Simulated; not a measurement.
**BHO (singlet): one geometry, many settings**

Aim: run BHO (singlet) at one geometry under a spread of methods and options, and see what each costs and gives.

Computed with an electronic-structure code, Gaussian basis. Level: the settings change from run to run.

7 further runs of the same task are left out: 1 for a known fault of the program, 1 for a mislabelled method, 5 set aside as unsound or not needed.

### Step 1. The system

The geometry is a PBE0/def2-TZVP stationary point (not a proven minimum).

3 atoms, charge 0, spin multiplicity 1.

Atoms are counted from 1 here; the program's logs count them from 0.

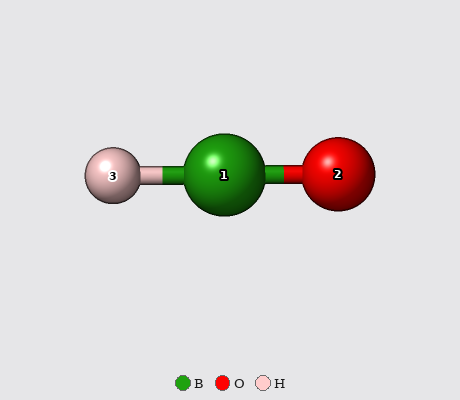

The geometry (boron green, oxygen red, hydrogen pink); atoms are numbered from 1 in the order of the file.

### Step 2. BCCD/aug-cc-pVDZ

Input file in.yaml:

```yaml
crystal:
  periodic: [false, false, false]
  atoms:
    - {symbol: B, position_ang: [0.000000, 0.000000, 0.008418]}
    - {symbol: O, position_ang: [0.000000, 0.000000, -1.189543]}
    - {symbol: H, position_ang: [0.000000, 0.000000, 1.181125]}
basis:
  gaussian: {orbitals: aug-cc-pVDZ, point_charges: [{charge: -1.00, position_ang: [4.451, -0.967, 0.557]}]}
magnetization: {spin_polarized: true, initial_magnetization: 0}
hamiltonian: {xc: {name: PBE}}
correlation: {method: bccd, electrons: outside_noble_gas}
```

Run with:

```
> dft run in.yaml --threads 1 --pin off --events-out ev --progress --plain --max-ram 2393MiB
```

Log:

```text
Functional definition: PBE
  name "PBE"
  cite "Perdew, Burke & Ernzerhof, Phys. Rev. Lett. 77, 3865 (1996) doi:10.1103/PhysRevLett.77.3865"
  parent pbe
  parameter kappa = 0.804
  parameter beta = 0.06672455060314922
  exchange = pbe_x(kappa = kappa, mu = beta*pi^2/3)
  correlation = pbe_c(beta = beta)
532 factors; integrals over basis functions are off by at most 8.7e-4 eV
mean field evaluation 1: about -2731.1591 eV, gradient 4.2e1 eV
mean field evaluation 2: about -2731.1534 eV, gradient 4.2e1 eV
mean field evaluation 4: about -2736.6253 eV, gradient 1.3e1 eV
mean field evaluation 8: about -2737.5451 eV, gradient 2.0e-1 eV
mean field evaluation 16: about -2706.6174 eV, gradient 1.5e1 eV
mean field evaluation 32: about -2709.4676 eV, gradient 1.6e1 eV
mean field -2737.54526969 eV, -100.6029330863 hartree, gradient 5.7e-6 eV, S^2 0.000000; 0 other end points of the search recorded, 0 dependent functions left out
2 core orbitals not correlated: weight in the atoms' cores, before any rotation towards them, 1.000 or more for the frozen orbitals, at most 0.000 for the correlated occupied ones
reference -2725.66435859 eV, -100.1663176565 hartree; 5, 5 occupied and 48, 48 virtual orbitals, 532 factors
second order -8.05950604 eV of doubles, -0.35695179 eV of singles
cycle   1  -7.70547625 eV  change    6.9e-1 eV  update   1.2e-1
cycle   2  -8.04098477 eV  change   -3.4e-1 eV  update   6.4e-2
cycle   3  -8.12242145 eV  change   -8.1e-2 eV  update   1.3e-2
cycle   4  -8.13696450 eV  change   -1.5e-2 eV  update   4.4e-3
cycle   5  -8.13752224 eV  change   -5.6e-4 eV  update   1.1e-3
cycle   6  -8.13741821 eV  change    1.0e-4 eV  update   3.5e-4
cycle   7  -8.13728274 eV  change    1.4e-4 eV  update   1.1e-4
cycle   8  -8.13729027 eV  change   -7.5e-6 eV  update   2.9e-5
cycle   9  -8.13729564 eV  change   -5.4e-6 eV  update   1.1e-5
Total energy: -2733.80165423 eV, -100.4653577556 hartree
```

Run time: 2.4 s. Hardware: 1 thread of Arm Neoverse V1, shared host.

From the report: ⟨S²⟩ of the determinant 0.000 (pure singlet: 0.00); correlation -8.1373 eV; largest double amplitude 0.04.

### Step 3. CCSD(T) on UHF/def2-SVP

Input file in.yaml:

```yaml
crystal:
  periodic: [false, false, false]
  atoms:
    - {symbol: B, position_ang: [0.000000, 0.000000, 0.008418]}
    - {symbol: O, position_ang: [0.000000, 0.000000, -1.189543]}
    - {symbol: H, position_ang: [0.000000, 0.000000, 1.181125]}
basis:
  gaussian: {orbitals: def2-SVP}
magnetization: {spin_polarized: true, initial_magnetization: 0}
correlation: {method: ccsd_t, electrons: outside_noble_gas, diis_vectors: 1}
```

Same command.

Log:

```text
Functional definition: HF
  name "HF"
  cite "Fock, Z. Phys. 61, 126 (1930) doi:10.1007/BF01340294"
  parent pbe
  exchange = exact_x
  correlation = 0
323 factors; integrals over basis functions are off by at most 1.1e-3 eV
mean field evaluation 1: about -2720.0154 eV, gradient 2.8e1 eV
mean field evaluation 2: about -2720.0178 eV, gradient 2.8e1 eV
mean field evaluation 4: about -2723.5190 eV, gradient 1.5e0 eV
mean field evaluation 8: about -2723.5414 eV, gradient 7.8e-4 eV
mean field evaluation 16: about -2723.5414 eV, gradient 2.3e-6 eV
mean field -2723.54138739 eV, -100.0882999038 hartree, gradient 2.3e-6 eV, S^2 0.000000; 0 other end points of the search recorded, 0 dependent functions left out
2 core orbitals not correlated: weight in the atoms' cores, before any rotation towards them, 1.000 or more for the frozen orbitals, at most 0.000 for the correlated occupied ones
reference -2723.54138739 eV, -100.0882999038 hartree; 5, 5 occupied and 26, 26 virtual orbitals, 323 factors
second order -7.28222112 eV of doubles, -0.00000000 eV of singles
cycle   1  -7.14376469 eV  change    1.4e-1 eV  update   9.7e-2
cycle   2  -7.40855774 eV  change   -2.6e-1 eV  update   3.0e-2
cycle   3  -7.43900818 eV  change   -3.0e-2 eV  update   1.6e-2
cycle   4  -7.47880884 eV  change   -4.0e-2 eV  update   7.4e-3
cycle   5  -7.48479802 eV  change   -6.0e-3 eV  update   3.1e-3
cycle   6  -7.48530192 eV  change   -5.0e-4 eV  update   1.0e-3
cycle   7  -7.48531227 eV  change   -1.0e-5 eV  update   3.9e-4
cycle   8  -7.48552758 eV  change   -2.2e-4 eV  update   1.5e-4
cycle   9  -7.48549608 eV  change    3.2e-5 eV  update   5.0e-5
cycle  10  -7.48551728 eV  change   -2.1e-5 eV  update   1.6e-5
cycle  11  -7.48550695 eV  change    1.0e-5 eV  update   6.2e-6
perturbative correction -0.24586504 eV, -0.0090353734 hartree
Total energy: -2731.27275937 eV, -100.3724225836 hartree
```

It took 0.6 s on 1 thread of Arm Neoverse V1, shared host.

From the report: ⟨S²⟩ of the determinant 0.000 (pure singlet: 0.00); correlation -7.7314 eV; T1 0.022; largest double amplitude 0.07.

### Step 4. BCCD on RHF/cc-pVTZ

Input file in.yaml:

```yaml
crystal:
  periodic: [false, false, false]
  atoms:
    - {symbol: B, position_ang: [0.000000, 0.000000, 0.008418]}
    - {symbol: O, position_ang: [0.000000, 0.000000, -1.189543]}
    - {symbol: H, position_ang: [0.000000, 0.000000, 1.181125]}
basis:
  gaussian: {orbitals: cc-pVTZ}
magnetization: {spin_polarized: false}
correlation: {method: bccd, electrons: outside_noble_gas, diis_vectors: 12}
accuracy: high
scf: {lower_state_search: full}
```

The command is unchanged.

Log:

```text
Functional definition: HF
  name "HF"
  cite "Fock, Z. Phys. 61, 126 (1930) doi:10.1007/BF01340294"
  parent pbe
  exchange = exact_x
  correlation = 0
1079 factors; integrals over basis functions are off by at most 3.5e-9 eV
mean field evaluation 1: about -2723.0660 eV, gradient 4.2e1 eV
mean field evaluation 2: about -2723.0667 eV, gradient 4.2e1 eV
mean field evaluation 4: about -2726.6745 eV, gradient 2.3e0 eV
mean field evaluation 8: about -2726.7007 eV, gradient 1.2e-1 eV
mean field evaluation 16: about -2724.1780 eV, gradient 3.9e1 eV
mean field -2726.70077861 eV, -100.2044053897 hartree, gradient 2.2e-8 eV, S^2 0.000000; 0 other end points of the search recorded, 0 dependent functions left out
2 core orbitals not correlated: weight in the atoms' cores, before any rotation towards them, 1.000 or more for the frozen orbitals, at most 0.000 for the correlated occupied ones
reference -2726.70077861 eV, -100.2044053897 hartree; 5, 5 occupied and 67, 67 virtual orbitals, 1079 factors
second order -8.99365909 eV of doubles, -0.00000000 eV of singles
cycle   1  -8.70833520 eV  change    2.9e-1 eV  update   9.3e-2
cycle   2  -8.97528036 eV  change   -2.7e-1 eV  update   3.8e-2
cycle   3  -9.06071927 eV  change   -8.5e-2 eV  update   1.7e-2
cycle   4  -9.05415170 eV  change    6.6e-3 eV  update   5.4e-3
cycle   5  -9.05046056 eV  change    3.7e-3 eV  update   1.3e-3
cycle   6  -9.05135408 eV  change   -8.9e-4 eV  update   3.8e-4
cycle   7  -9.05141850 eV  change   -6.4e-5 eV  update   1.1e-4
cycle   8  -9.05136244 eV  change    5.6e-5 eV  update   3.1e-5
cycle   9  -9.05136772 eV  change   -5.3e-6 eV  update   1.4e-5
cycle  10  -9.05136745 eV  change    2.6e-7 eV  update   3.0e-6
cycle  11  -9.05136589 eV  change    1.6e-6 eV  update   1.1e-6
cycle  12  -9.05136611 eV  change   -2.2e-7 eV  update   2.9e-7
cycle  13  -9.05136612 eV  change   -1.4e-8 eV  update   8.6e-8
cycle  14  -9.05136614 eV  change   -1.9e-8 eV  update   3.1e-8
cycle  15  -9.05136578 eV  change    3.6e-7 eV  update   1.1e-7
cycle  16  -9.05136583 eV  change   -4.2e-8 eV  update   2.9e-8
cycle  17  -9.05136581 eV  change    1.6e-8 eV  update   8.8e-9
cycle  18  -9.05136580 eV  change    7.9e-9 eV  update   2.6e-9
cycle  19  -9.05136580 eV  change   -2.0e-9 eV  update  6.5e-10
cycle  20  -9.05136580 eV  change   5.2e-10 eV  update  1.8e-10
Total energy: -2735.75214441 eV, -100.5370369477 hartree
```

Run time: 3.2 s. Hardware: 1 thread of Arm Neoverse V1, shared host; peak memory 0.32 GiB.

From the report: correlation -9.0514 eV; largest double amplitude 0.05.

### Step 5. CCSD on RHF/cc-pVTZ

in.yaml, as its differences from that of step 4:

```diff
@@ -9,4 +9,2 @@
 magnetization: {spin_polarized: false}
-correlation: {method: bccd, electrons: outside_noble_gas, diis_vectors: 12}
-accuracy: high
-scf: {lower_state_search: full}
+correlation: {method: ccsd, electrons: valence}
```

Same command.

Log:

```text
Functional definition: HF
  name "HF"
  cite "Fock, Z. Phys. 61, 126 (1930) doi:10.1007/BF01340294"
  parent pbe
  exchange = exact_x
  correlation = 0
441 factors; integrals over basis functions are off by at most 1.5e-3 eV
mean field evaluation 1: about -2723.0667 eV, gradient 4.2e1 eV
mean field evaluation 2: about -2723.0669 eV, gradient 4.2e1 eV
mean field evaluation 4: about -2726.6745 eV, gradient 2.3e0 eV
mean field evaluation 8: about -2726.7008 eV, gradient 9.8e-5 eV
mean field evaluation 16: about -2726.6996 eV, gradient 4.6e-1 eV
mean field -2726.70075757 eV, -100.2044046166 hartree, gradient 2.4e-6 eV, S^2 0.000000; 0 other end points of the search recorded, 0 dependent functions left out
2 core orbitals not correlated: weight in the atoms' cores, before any rotation towards them, 1.000 or more for the frozen orbitals, at most 0.000 for the correlated occupied ones
reference -2726.70075757 eV, -100.2044046166 hartree; 5, 5 occupied and 67, 67 virtual orbitals, 441 factors
second order -8.99364328 eV of doubles, -0.00000000 eV of singles
cycle   1  -8.72501182 eV  change    2.7e-1 eV  update   9.3e-2
cycle   2  -9.01328494 eV  change   -2.9e-1 eV  update   3.1e-2
cycle   3  -9.09980555 eV  change   -8.7e-2 eV  update   1.6e-2
cycle   4  -9.08533189 eV  change    1.4e-2 eV  update   3.4e-3
cycle   5  -9.08584162 eV  change   -5.1e-4 eV  update   1.2e-3
cycle   6  -9.08615400 eV  change   -3.1e-4 eV  update   2.5e-4
cycle   7  -9.08605468 eV  change    9.9e-5 eV  update   7.8e-5
cycle   8  -9.08605997 eV  change   -5.3e-6 eV  update   3.1e-5
cycle   9  -9.08606185 eV  change   -1.9e-6 eV  update   8.6e-6
Total energy: -2735.78681942 eV, -100.5383112310 hartree
```

Run time: 0.72 s. Hardware: 1 thread of Arm Neoverse V1, shared host.

From the report: correlation -9.0861 eV; T1 0.020; largest double amplitude 0.05.

[end of part 1 of 2]
